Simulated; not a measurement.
**LiB+ (doublet): inputs that go wrong at distance B1–Li2 = 3.885 Å**

2 inputs are run for LiB+ (doublet) as typed; the log has to tell whether the result can be used and what must change.

Method: the settings change from run to run; program: unnamed code, Gaussian basis.

37 further runs of the same task are left out: 13 for a known fault of the program, 22 that didn't finish, 2 set aside as unsound or not needed. Runs told in other sessions of the task aren't counted.

### Step 1. The geometry

The geometry derives from a PBE0/def2-TZVP stationary point (not a proven minimum). One bond is set to the value named and the two fragments are kept rigid.

2 atoms, charge 1, spin multiplicity 2.

Atoms are counted from 1 here; the program's logs count them from 0.

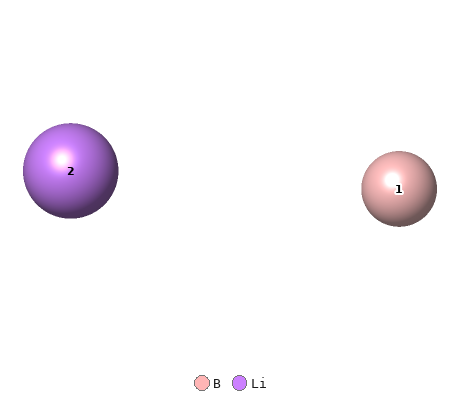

The geometry (boron pink, lithium purple); atoms are numbered from 1 in the order of the file.

### Step 2. Try 1

in.yaml reads:

```yaml
crystal:
  periodic: [false, false, false]
  atoms:
    - {symbol: B, position_ang: [0.000000, 0.000000, 0.000000]}
    - {symbol: Li, position_ang: [0.000000, 0.000000, 2.055942]}
basis:
  gaussian: {orbitals: 6-31G, fitting: {mean_field: def2-universal-jkfit}}
total_charge: 1
magnetization: {spin_polarized: false, initial_magnetization: 1}
hamiltonian: {pseudopotentials: {relativity: scalar}}
correlation: {active_space: {window: {electrons: 1, orbitals: 9}, states: [{multiplicity: 2, weights: [1, 1, 1, 1]}]}}
output: {forces: true}
```

Run with:

```bash
$ dft run in.yaml --threads 1 --pin off --events-out ev --progress --plain --max-ram 2393MiB
```

Output:

```text
Functional definition: HF
  name "HF"
  cite "Fock, Z. Phys. 61, 126 (1930) doi:10.1007/BF01340294"
  parent pbe
  exchange = exact_x
  correlation = 0
126 factors; integrals over basis functions are off by at most 4.1e-2 eV
mean field evaluation 1: about -864.5667 eV, gradient 4.3e0 eV
mean field evaluation 2: about -864.8124 eV, gradient 1.7e0 eV
mean field evaluation 4: about -864.8643 eV, gradient 2.2e-1 eV
mean field evaluation 8: about -864.1531 eV, gradient 1.4e0 eV
mean field evaluation 16: about -864.5053 eV, gradient 1.1e0 eV
mean field -864.86542612 eV, -31.7832181831 hartree, gradient 8.5e-7 eV, S^2 0.750000; 7 other end points of the search recorded, 0 dependent functions left out
reference -864.86542612 eV, -31.7832181831 hartree; 4, 3 occupied and 14, 15 virtual orbitals, 126 factors
state -864.73736822 eV, -31.7785121419 hartree
state -864.14030304 eV, -31.7565704014 hartree
state -864.14030304 eV, -31.7565704014 hartree
state -858.51730170 eV, -31.5499289134 hartree
the calculation of the forces begins
Total energy: -862.88381900 eV, -31.7103954645 hartree
Relativity: scalar
Atom 0 at     0.000000     0.000000     0.000000 Å, force    -0.000000    -0.000000    -1.973753 eV/Å
Atom 1 at     0.000000     0.000000     2.055942 Å, force     0.000000     0.000000     1.973753 eV/Å
Dipole moment:     0.000000    -0.000000     0.337400 e Å
```

Wall time 0.33 s (1 thread of Arm Neoverse N1, shared host).

What is wrong: The run converged, which proves nothing about the input. The coordinates are scaled by the bohr-ångström factor. The shortest distance is 2.06 Å, against 3.88 Å in the geometry of step 1. Its energy belongs to another geometry. Cure: restore the coordinates in ångström.

### Step 3. Try 2

in.yaml reads:

```yaml
crystal:
  periodic: [false, false, false]
  atoms:
    - {symbol: B, position_ang: [0.000000, 0.000000, 0.000000]}
    - {symbol: Li, position_ang: [0.000000, 0.000000, 3.885000]}
basis:
  gaussian: {orbitals: def2-SVPD}
total_charge: 1
magnetization: {spin_polarized: false, initial_magnetization: 1}
hamiltonian: {xc: pbe0}
correlation: {method: sc_nevpt2, electrons: outside_noble_gas, active_space: {window: {electrons: 3, orbitals: 3}}}
```

The command is unchanged.

Output:

```text
Error: invalid value for `correlation.active_space`: it starts from restricted Hartree–Fock orbitals; set hamiltonian.xc: hf without magnetization.spin_polarized
```

Wall time 0.03 s (1 thread of Arm Neoverse N1, shared host).

**Diagnosis.** The run was refused. An active space is asked on a functional's orbitals. Cure: start from Hartree-Fock.

### Step 4. Summary

```tsv
try	level	ended	cause	time
1	CASSCF(1,9)/6-31G	converged	the coordinates are scaled by the bohr-ångström factor	0.33 s
2	NEVPT2(3,3)/def2-SVPD	refused	an active space is asked on a functional's orbitals	0.03 s
```

1 converged, 1 refused. The input that converges on a wrong geometry or spin is the dangerous one: no error points at it, so geometry and ⟨S²⟩ have to be checked.
